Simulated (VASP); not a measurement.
# Ac: convergence with the k-mesh and SCF solver, part 2 of 3

A convergence test on Ac: the k-mesh and SCF solver. The series runs use PBEsol. The start is a computed cell from the Materials Project.

VASP 6.6.1; PBEsol; plane waves and PAW (Ac).

Still holding for the runs below: This run has no spin polarisation. Its electron count is odd, so without a moment it is a metal by construction.

So far. Step 7 (K-mesh: 8 8 8): Against the run before the energy moves by +14.42 meV an atom and the pressure by +0.09 GPa, after 11 cycles in 6.6 s.

## (8) K-mesh: 10 10 10

The input, INCAR:

```
SYSTEM = Ac
PREC = Accurate
ENCUT = 400
EDIFF = 1E-06
NELM = 100
ISMEAR = -1
SIGMA = 0.05
LREAL = .FALSE.
ALGO = Normal
GGA = PS
NBANDS = 11
LASPH = .TRUE.
LORBIT = 11
LWAVE = .FALSE.
LCHARG = .FALSE.
KPAR = 2
ISIF = 2
```

The input, POSCAR:

```
Ac
1.0
    0.0000000000      2.8481055921      2.8481055921
    2.8481055921      0.0000000000      2.8481055921
    2.8481055921      2.8481055921      0.0000000000
Ac
1
Direct
    0.0000000000      0.0000000000      0.0000000000
```

The input, KPOINTS:

```
Automatic mesh
0
Gamma
10 10 10
0 0 0
```

PAW data sets: Ac (PBE family, release 64).

Command:

```
$ mpirun -np 2 vasp_std
```

Log:

```text
[... set-up lines as in an earlier step ...]
 entering main loop
       N       E                     dE             d eps       ncg     rms          rms(c)
DAV:   1     0.813595744232E+02    0.81360E+02   -0.36069E+03  1034   0.679E+02
DAV:   2     0.180152215150E+01   -0.79558E+02   -0.77903E+02  1210   0.197E+02
DAV:   3    -0.419288278666E+01   -0.59944E+01   -0.58846E+01  1578   0.578E+01
DAV:   4    -0.448570777713E+01   -0.29282E+00   -0.29175E+00  1707   0.129E+01
[...]
DAV:   9    -0.447386943117E+01   -0.22412E-04   -0.12823E-04  1768   0.866E-02    0.856E-03
DAV:  10    -0.447386757713E+01    0.18540E-05   -0.79705E-06  1662   0.185E-02    0.612E-03
DAV:  11    -0.447386772058E+01   -0.14344E-06   -0.31774E-07   858   0.498E-03
   1 F= -.44738677E+01 E0= -.44657638E+01  d E =-.162079E-01
```

Elapsed: 8.4 s, on 2 MPI ranks of Intel Xeon Platinum 8488C (Sapphire Rapids), shared host; peak memory 0.31 GiB.

OUTCAR, selected parts (step 8):

```text
  Total       -0.5472722     -0.5472722     -0.5472722      0.0000000      0.0000000      0.0000000
  in kB      -18.9764841    -18.9764841    -18.9764841      0.0000000      0.0000000      0.0000000
  external PRESSURE =     -18.9764841 kB  Pullay stress =       0.0000000 kB

  FREE ENERGIE OF THE ION-ELECTRON SYSTEM (eV)
  ---------------------------------------------------
  free  energy   TOTEN  =        -4.4738677206 eV

  energy  without entropy=       -4.4576598474  energy(sigma->0) =       -4.46576378

[... 2 parts as in an earlier step ...]

[... 2 further parts left out ...]
[key lines of the parts left out:]
E-fermi :   5.8084
```

Against the run before the energy moves by +2.91 meV an atom and the pressure by -0.01 GPa, after 11 cycles in 8.4 s.

## (9) K-mesh: 12 12 12

INCAR is that of step 8.

POSCAR is that of step 8.

The input, KPOINTS:

```
Automatic mesh
0
Gamma
12 12 12
0 0 0
```

Command:

```
$ mpirun -np 2 vasp_std
```

Log:

```text
[... set-up lines as in an earlier step ...]
 entering main loop
       N       E                     dE             d eps       ncg     rms          rms(c)
DAV:   1     0.807557101896E+02    0.80756E+02   -0.35946E+03  1584   0.672E+02
DAV:   2     0.206317861523E+01   -0.78693E+02   -0.77010E+02  1808   0.200E+02
DAV:   3    -0.419658211921E+01   -0.62598E+01   -0.61453E+01  2568   0.582E+01
DAV:   4    -0.449283722972E+01   -0.29626E+00   -0.29519E+00  2635   0.124E+01
[...]
DAV:   9    -0.447605104929E+01   -0.22720E-04   -0.13046E-04  2607   0.864E-02    0.828E-03
DAV:  10    -0.447604963354E+01    0.14158E-05   -0.80450E-06  2537   0.193E-02    0.578E-03
DAV:  11    -0.447604974094E+01   -0.10740E-06   -0.29193E-07  1314   0.458E-03
   1 F= -.44760497E+01 E0= -.44676397E+01  d E =-.168202E-01
```

Elapsed: 10 s, on 2 MPI ranks; peak memory 0.34 GiB.

From OUTCAR (step 9):

```text
  Total       -0.5741748     -0.5741748     -0.5741748     -0.0000000      0.0000000      0.0000000
  in kB      -19.9093211    -19.9093211    -19.9093211     -0.0000000      0.0000000      0.0000000
  external PRESSURE =     -19.9093211 kB  Pullay stress =       0.0000000 kB

 POSITION                                       TOTAL-FORCE (eV/Angst)
 -----------------------------------------------------------------------------------
      0.00000      0.00000      0.00000         0.000000      0.000000      0.000000
 -----------------------------------------------------------------------------------
    total drift:                                0.000000      0.000000      0.000000

  FREE ENERGIE OF THE ION-ELECTRON SYSTEM (eV)
  ---------------------------------------------------
  free  energy   TOTEN  =        -4.4760497409 eV

  energy  without entropy=       -4.4592295659  energy(sigma->0) =       -4.46763965

[... 1 part as in an earlier step ...]

[... 2 further parts left out ...]
[key lines of the parts left out:]
E-fermi :   5.7793
```

Against the run before the energy moves by -1.88 meV an atom and the pressure by -0.09 GPa, after 11 cycles in 10 s.

## (10) The k-mesh series as a table

This step: convergence of PBEsol results with the mesh; plane waves and PAW (VASP 6.6.1).

Derived from the runs above.

Differences are taken from the run with 12 12 12. Results of the series, by row:

```csv
setting,status,energy less the reference (meV/atom),pressure (GPa),SCF cycles,wall time (s)
2 2 2,converged,-1607,-12.67,11,4
3 3 3,converged,-135.3,-4.422,11,4.4
4 4 4,converged,80.65,-1.412,11,4.6
5 5 5,converged,98.93,-1.501,11,5.2
6 6 6,converged,-15.46,-1.984,11,5.8
8 8 8,converged,-1.032,-1.891,11,6.6
10 10 10,converged,1.876,-1.898,11,8.4
12 12 12,converged,0,-1.991,11,10.4
```

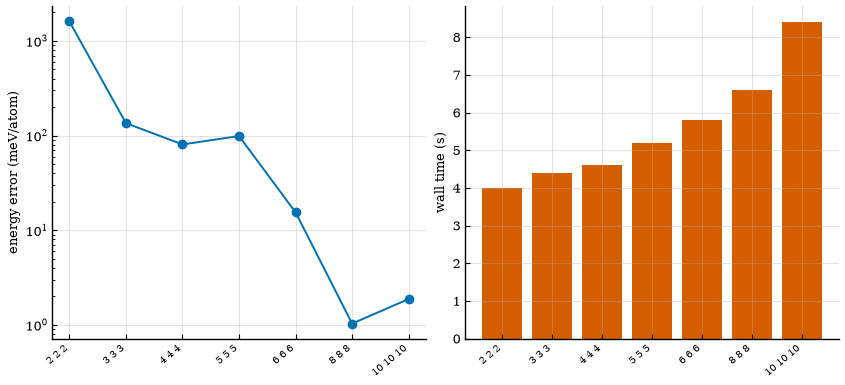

The energy error in size, against the reference run (errors under 0.01 are drawn at 0.01), and the wall time by setting.

## (11) SCF solver: ALGO = Normal

This step: PBEsol; plane waves and PAW (Ac) (VASP 6.6.1).

All solvers should reach one answer; they differ in cycles and robustness.

INCAR is that of step 9.

POSCAR is that of step 9.

The input, KPOINTS:

```
Automatic mesh
0
Gamma
6 6 6
0 0 0
```

Command:

```
$ mpirun -np 2 vasp_std
```

Log:

```text
[... set-up lines as in an earlier step ...]
 entering main loop
       N       E                     dE             d eps       ncg     rms          rms(c)
[... 11 cycles as in an earlier step ...]
   1 F= -.44898045E+01 E0= -.44830946E+01  d E =-.134198E-01
```

Wall time 5.4 s (2 MPI ranks); peak memory 0.29 GiB.

OUTCAR, selected parts (step 11):

```text
   NELECT =      11.0000    total number of electrons

 E-fermi :   5.7713

 k-point     1 :       0.0000    0.0000    0.0000
  band No.  band energies     occupation
      1     -29.7827      2.00000
      2      -8.9244      2.00000
      3      -8.9244      2.00000
      4      -8.9244      2.00000
      5       1.6173      2.00000
      6       7.3298      0.00000
      7       7.3298      0.00000
      8       7.3298      0.00000
      9       8.5631      0.00000
     10       9.8143      0.00000
    ...

[... 11 parts as in an earlier step ...]

[... 10 further parts left out ...]
```

The k-mesh is coarse for a metal.

This step gave:

```
irreducible k points    : 16
free energy (TOTEN)     : -4.490 eV
energy at zero smearing : -4.483 eV
Fermi energy            : 5.771 eV
pressure                : -1.984 GPa
```

The series starts at -4.4831 eV an atom and -1.98 GPa, after 11 cycles in 5.4 s.

## (12) SCF solver: ALGO = Fast

INCAR: that of step 11 with these lines changed.

```diff
@@ -8,3 +8,3 @@
 LREAL = .FALSE.
-ALGO = Normal
+ALGO = Fast
 GGA = PS
```

POSCAR is that of step 11.

KPOINTS is that of step 11.

Command:

```
$ mpirun -np 2 vasp_std
```

Log:

```text
[... set-up lines as in an earlier step ...]
 entering main loop
       N       E                     dE             d eps       ncg     rms          rms(c)
[... 5 cycles as in an earlier step ...]
RMM:   6    -0.449861256917E+01    0.16244E-01   -0.13571E-02   474   0.911E-01    0.428E+00
RMM:   7    -0.448918032191E+01    0.94322E-02   -0.43193E-02   507   0.140E+00    0.128E-01
RMM:   8    -0.448993322414E+01   -0.75290E-03   -0.74059E-03   597   0.610E-01    0.150E-01
RMM:   9    -0.449036477389E+01   -0.43155E-03   -0.25801E-03   606   0.263E-01    0.225E-01
[...]
RMM:  26    -0.448980347189E+01   -0.51074E-06   -0.10507E-05   394   0.180E-02    0.137E-02
RMM:  27    -0.448980492868E+01   -0.14568E-05   -0.86126E-06   385   0.218E-02    0.762E-03
RMM:  28    -0.448980508907E+01   -0.16039E-06   -0.31701E-06   298   0.140E-02
   1 F= -.44898051E+01 E0= -.44830955E+01  d E =-.134193E-01
```

Run time: 12 s. Hardware: 2 MPI ranks; peak memory 0.29 GiB.

From OUTCAR (step 12):

```text
  Total       -0.5841643     -0.5841643     -0.5841643     -0.0000000     -0.0000000      0.0000000
  in kB      -20.2557025    -20.2557025    -20.2557025     -0.0000000     -0.0000000      0.0000000
  external PRESSURE =     -20.2557025 kB  Pullay stress =       0.0000000 kB

 POSITION                                       TOTAL-FORCE (eV/Angst)
 -----------------------------------------------------------------------------------
      0.00000      0.00000      0.00000         0.000000      0.000000      0.000000
 -----------------------------------------------------------------------------------
    total drift:                                0.000000     -0.000000     -0.000000

  FREE ENERGIE OF THE ION-ELECTRON SYSTEM (eV)
  ---------------------------------------------------
  free  energy   TOTEN  =        -4.4898050891 eV

  energy  without entropy=       -4.4763858267  energy(sigma->0) =       -4.48309546

[... 2 parts as in an earlier step ...]

[... 1 further part left out ...]
[key lines of the parts left out:]
E-fermi :   5.7713
```

Against the first of the series the energy stays within 0.01 meV an atom; the pressure moves by -0.04 GPa, after 28 cycles in 12 s.

## (13) SCF solver: ALGO = VeryFast

INCAR: that of step 12 with these lines changed.

```diff
@@ -8,3 +8,3 @@
 LREAL = .FALSE.
-ALGO = Fast
+ALGO = VeryFast
 GGA = PS
```

POSCAR is that of step 12.

KPOINTS is that of step 12.

Command:

```
$ mpirun -np 2 vasp_std
```

Log:

```text
[... set-up lines as in an earlier step ...]
 entering main loop
       N       E                     dE             d eps       ncg     rms          rms(c)
RMM:   1     0.779766457646E+02    0.77977E+02   -0.23176E+03   176   0.527E+02
RMM:   2     0.226857647087E+02   -0.55291E+02   -0.62983E+02   176   0.164E+02
RMM:   3     0.662668438537E+01   -0.16059E+02   -0.16470E+02   176   0.126E+02
RMM:   4     0.368359504299E+00   -0.62583E+01   -0.54226E+01   176   0.955E+01
[...]
RMM:  41    -0.448979822661E+01   -0.13960E-05   -0.12848E-05   333   0.161E-02    0.550E-04
RMM:  42    -0.448979936383E+01   -0.11372E-05   -0.10505E-05   314   0.142E-02    0.543E-04
RMM:  43    -0.448980027151E+01   -0.90768E-06   -0.84876E-06   308   0.128E-02
   1 F= -.44898003E+01 E0= -.44830905E+01  d E =-.134195E-01
```

It took 16 s on 2 MPI ranks; peak memory 0.29 GiB; 28 s of CPU time.

Parts of OUTCAR (step 13):

```text
  Total       -0.5749581     -0.5749581     -0.5749581      0.0000000      0.0000000     -0.0000000
  in kB      -19.9364809    -19.9364809    -19.9364809      0.0000000      0.0000000     -0.0000000
  external PRESSURE =     -19.9364809 kB  Pullay stress =       0.0000000 kB

  FREE ENERGIE OF THE ION-ELECTRON SYSTEM (eV)
  ---------------------------------------------------
  free  energy   TOTEN  =        -4.4898002715 eV

  energy  without entropy=       -4.4763807579  energy(sigma->0) =       -4.48309051

[... 3 parts as in an earlier step ...]

[... 1 further part left out ...]
[key lines of the parts left out:]
E-fermi :   5.7713
```

Against the first of the series the energy stays within 0.01 meV an atom; the pressure moves by -0.01 GPa, after 43 cycles in 16 s.

## (14) SCF solver: ALGO = All

INCAR: that of step 13 with these lines changed.

```diff
@@ -8,3 +8,3 @@
 LREAL = .FALSE.
-ALGO = VeryFast
+ALGO = All
 GGA = PS
```

POSCAR is that of step 13.

KPOINTS is that of step 13.

Command:

```
$ mpirun -np 2 vasp_std
```

Log:

```text
[... set-up lines as in an earlier step ...]
 entering main loop
       N       E                     dE             d eps       ncg     rms           ort
DAV:   1     0.817343123483E+02    0.81734E+02   -0.39880E+03   176   0.771E+02
DAV:   2     0.228941337737E+01   -0.79445E+02   -0.78213E+02   176   0.206E+02
DAV:   3    -0.423868937977E+01   -0.65281E+01   -0.63194E+01   176   0.613E+01
DAV:   4    -0.450767818705E+01   -0.26899E+00   -0.26684E+00   176   0.117E+01
DAV:   5    -0.451485667529E+01   -0.71785E-02   -0.71771E-02   176   0.161E+00
SDA:   6    -0.447755874051E+01    0.37298E-01   -0.71771E-02   176   0.311E-01   0.000E+00
 gam= 0.000 g(H,U,f)=  0.284E-01 0.267E-02 0.113E-04 ort(H,U,f) = 0.000E+00 0.000E+00 0.000E+00
 gam= 0.000 trial= 0.400  step=  0.5414 mean=  0.4000
CGA:   7    -0.448596393962E+01   -0.84052E-02   -0.84087E-02   176   0.729E-02  -0.486E-04
 gam= 0.235 g(H,U,f)=  0.684E-02 0.439E-03 0.107E-04 ort(H,U,f) =-0.113E-02 0.107E-02 0.106E-04
 gam= 0.235 trial= 0.414  step=  0.6412 mean=  0.4141
[...]
gam= 0.438 trial= 0.523  step=  0.7256 mean=  0.5233
CGA:  13    -0.448978966879E+01   -0.25177E-04   -0.25116E-04   176   0.202E-04   0.599E-06
 gam= 0.296 g(H,U,f)=  0.198E-04 0.444E-06 0.228E-07 ort(H,U,f) =-0.308E-06 0.872E-06 0.349E-07
 gam= 0.296 trial= 0.544  step=  0.8061 mean=  0.5436
CGA:  14    -0.448979788046E+01   -0.82117E-05   -0.82259E-05   176   0.776E-05  -0.116E-06
 gam= 0.384 g(H,U,f)=  0.767E-05 0.855E-07 0.345E-08 ort(H,U,f) =-0.377E-06 0.249E-06 0.126E-07
 gam= 0.384 trial= 0.570  step=  0.8881 mean=  0.5698
CGA:  15    -0.448980126296E+01   -0.33825E-05   -0.34262E-05   176   0.379E-05  -0.276E-06
 gam= 0.488 g(H,U,f)=  0.378E-05 0.130E-07 0.971E-10 ort(H,U,f) =-0.255E-06-0.204E-07-0.984E-09
 gam= 0.488 trial= 0.602  step=  0.9936 mean=  0.6016
CGA:  16    -0.448980302031E+01   -0.17574E-05   -0.18150E-05   176   0.229E-05  -0.295E-06
 gam= 0.605 g(H,U,f)=  0.225E-05 0.372E-07 0.172E-08 ort(H,U,f) =-0.242E-06-0.504E-07-0.256E-08
 gam= 0.605 trial= 0.641  step=  0.7579 mean=  0.6408
CGA:  17    -0.448980381413E+01   -0.79382E-06   -0.80063E-06   176   0.114E-05  -0.117E-06
 gam= 0.497 g(H,U,f)=  0.110E-05 0.358E-07 0.152E-08 ort(H,U,f) =-0.118E-06 0.127E-08 0.136E-09
 gam= 0.497 trial= 0.653  step=  0.6741 mean=  0.6526
 final diagonalization occupied
   1 F= -.44898038E+01 E0= -.44830951E+01  d E =-.134174E-01
```

Elapsed: 9.8 s, on 2 MPI ranks; peak memory 0.29 GiB.

OUTCAR, selected parts (step 14):

```text
  Total       -0.5747491     -0.5747491     -0.5747491      0.0000000      0.0000000     -0.0000000
  in kB      -19.9292356    -19.9292356    -19.9292356      0.0000000      0.0000000     -0.0000000
  external PRESSURE =     -19.9292356 kB  Pullay stress =       0.0000000 kB

 POSITION                                       TOTAL-FORCE (eV/Angst)
 -----------------------------------------------------------------------------------
      0.00000      0.00000      0.00000         0.000000      0.000000     -0.000000
 -----------------------------------------------------------------------------------
    total drift:                                0.000000      0.000000      0.000000

  FREE ENERGIE OF THE ION-ELECTRON SYSTEM (eV)
  ---------------------------------------------------
  free  energy   TOTEN  =        -4.4898038141 eV

  energy  without entropy=       -4.4763863880  energy(sigma->0) =       -4.48309510

[... 2 parts as in an earlier step ...]

[... 1 further part left out ...]
[key lines of the parts left out:]
E-fermi :   5.7711
```

Against the first of the series the energy stays within 0.01 meV an atom; the pressure moves by -0.01 GPa, after 17 cycles in 9.8 s.

## (15) SCF solver: ALGO = Damped

INCAR: that of step 14 with these lines changed.

```diff
@@ -8,3 +8,3 @@
 LREAL = .FALSE.
-ALGO = All
+ALGO = Damped
 GGA = PS
```

POSCAR is that of step 14.

KPOINTS is that of step 14.

Command:

```
$ mpirun -np 2 vasp_std
```

Log:

```text
[... set-up lines as in an earlier step ...]
 entering main loop
       N       E                     dE             d eps       ncg     rms           ort
DAV:   1     0.130035170641E+03    0.13004E+03   -0.35172E+03   176   0.771E+02
DAV:   2     0.228801743161E+02   -0.10715E+03   -0.10538E+03   176   0.240E+02
DAV:   3    -0.371805506077E+00   -0.23252E+02   -0.22763E+02   176   0.109E+02
DAV:   4    -0.346329987384E+01   -0.30915E+01   -0.30396E+01   176   0.430E+01
[...]
DMP:  53    -0.448979315493E+01   -0.10986E-05   -0.10235E-05   176   0.153E-05   0.268E-05
DMP:  54    -0.448979415799E+01   -0.10031E-05   -0.93613E-06   176   0.141E-05   0.245E-05
DMP:  55    -0.448979507435E+01   -0.91636E-06   -0.85441E-06   176   0.128E-05   0.224E-05
 final diagonalization occupied
   1 F= -.44897951E+01 E0= -.44830887E+01  d E =-.134127E-01
```

Run time: 18 s. Hardware: 2 MPI ranks; peak memory 0.29 GiB.

OUTCAR, selected parts (step 15):

```text
  Total       -0.5760257     -0.5760257     -0.5760257     -0.0000000      0.0000000     -0.0000000
  in kB      -19.9735017    -19.9735017    -19.9735017     -0.0000000      0.0000000     -0.0000000
  external PRESSURE =     -19.9735017 kB  Pullay stress =       0.0000000 kB

  FREE ENERGIE OF THE ION-ELECTRON SYSTEM (eV)
  ---------------------------------------------------
  free  energy   TOTEN  =        -4.4897950744 eV

  energy  without entropy=       -4.4763824185  energy(sigma->0) =       -4.48308875

[... 3 parts as in an earlier step ...]

[... 1 further part left out ...]
[key lines of the parts left out:]
E-fermi :   5.7714
```

Against the first of the series the energy moves by +0.01 meV an atom and the pressure by -0.01 GPa, after 55 cycles in 18 s.

## (16) SCF solver: AMIX = 0.1, BMIX = 0.01

INCAR: that of step 15 with these lines changed.

```diff
@@ -8,3 +8,3 @@
 LREAL = .FALSE.
-ALGO = Damped
+ALGO = Normal
 GGA = PS
@@ -17 +17,3 @@
 ISIF = 2
+AMIX = 0.1
+BMIX = 0.01
```

POSCAR is that of step 15.

KPOINTS is that of step 15.

Command:

```
$ mpirun -np 2 vasp_std
```

Log:

```text
[... set-up lines as in an earlier step ...]
 entering main loop
       N       E                     dE             d eps       ncg     rms          rms(c)
[... 5 cycles as in an earlier step ...]
DAV:   6    -0.450838449431E+01    0.64722E-02   -0.59208E-03   589   0.466E-01    0.635E+00
DAV:   7    -0.449204694191E+01    0.16338E-01   -0.94932E-02   555   0.183E+00    0.725E-01
DAV:   8    -0.449199065003E+01    0.56292E-04   -0.36763E-03   454   0.456E-01    0.235E-01
DAV:   9    -0.448978644352E+01    0.22042E-02   -0.97050E-03   571   0.569E-01    0.807E-02
DAV:  10    -0.448980990429E+01   -0.23461E-04   -0.36401E-04   445   0.156E-01    0.344E-02
DAV:  11    -0.448980757792E+01    0.23264E-05   -0.16971E-05   601   0.293E-02    0.216E-02
DAV:  12    -0.448980432221E+01    0.32557E-05   -0.86709E-06   508   0.177E-02    0.228E-03
DAV:  13    -0.448980430871E+01    0.13498E-07   -0.21824E-07   275   0.425E-03
   1 F= -.44898043E+01 E0= -.44830949E+01  d E =-.134188E-01
```

Run time: 6.4 s. Hardware: 2 MPI ranks; peak memory 0.29 GiB.

Parts of OUTCAR (step 16):

```text
  Total       -0.5758811     -0.5758811     -0.5758811      0.0000000      0.0000000     -0.0000000
  in kB      -19.9684868    -19.9684868    -19.9684868      0.0000000      0.0000000     -0.0000000
  external PRESSURE =     -19.9684868 kB  Pullay stress =       0.0000000 kB

  FREE ENERGIE OF THE ION-ELECTRON SYSTEM (eV)
  ---------------------------------------------------
  free  energy   TOTEN  =        -4.4898043087 eV

  energy  without entropy=       -4.4763855371  energy(sigma->0) =       -4.48309492

[... 3 parts as in an earlier step ...]

[... 1 further part left out ...]
[key lines of the parts left out:]
E-fermi :   5.7713
```

Against the first of the series the energy stays within 0.01 meV an atom; the pressure moves by -0.01 GPa, after 13 cycles in 6.4 s.

## (17) SCF solver: AMIX = 0.8

INCAR: that of step 16 with these lines changed.

```diff
@@ -17,3 +17,2 @@
 ISIF = 2
-AMIX = 0.1
-BMIX = 0.01
+AMIX = 0.8
```

POSCAR is that of step 16.

KPOINTS is that of step 16.

Command:

```
$ mpirun -np 2 vasp_std
```

Log:

```text
[... set-up lines as in an earlier step ...]
 entering main loop
       N       E                     dE             d eps       ncg     rms          rms(c)
[... 5 cycles as in an earlier step ...]
DAV:   6    -0.448797583531E+01    0.26881E-01   -0.14510E-01   597   0.209E+00    0.357E+00
DAV:   7    -0.448985652696E+01   -0.18807E-02   -0.26995E-02   585   0.101E+00    0.864E-01
DAV:   8    -0.448974309490E+01    0.11343E-03   -0.21735E-03   454   0.364E-01    0.439E-02
DAV:   9    -0.448980077983E+01   -0.57685E-04   -0.25043E-04   566   0.124E-01    0.161E-02
DAV:  10    -0.448980100342E+01   -0.22359E-06   -0.16888E-05   599   0.246E-02    0.347E-03
DAV:  11    -0.448980389952E+01   -0.28961E-05   -0.67872E-06   656   0.963E-03    0.289E-03
DAV:  12    -0.448980429607E+01   -0.39655E-06   -0.18093E-07   275   0.329E-03
   1 F= -.44898043E+01 E0= -.44830941E+01  d E =-.134204E-01
```

Elapsed: 6 s, on 2 MPI ranks; peak memory 0.29 GiB.

(Part 2 of 3 ends here.)

[Lines on the potential files, build, host, timing and source positions are cut from VASP's logs without a mark.]

[Logs are printed without paths, hosts, clocks, repeated set-up lines and the standing remarks that a program may print on its own settings, such as how far it seeks lower states.]

[Hosts, paths, dates, database ids (printed as entryN), source tags and the programs' standing remarks are cut or masked in the printed files.]

[A measured line is paired with the nearest computed mode of its activity, which favours agreement.]

[In band tables of VASP the shares of atoms and orbitals are scaled to a sum of 1 inside the atoms' spheres.]
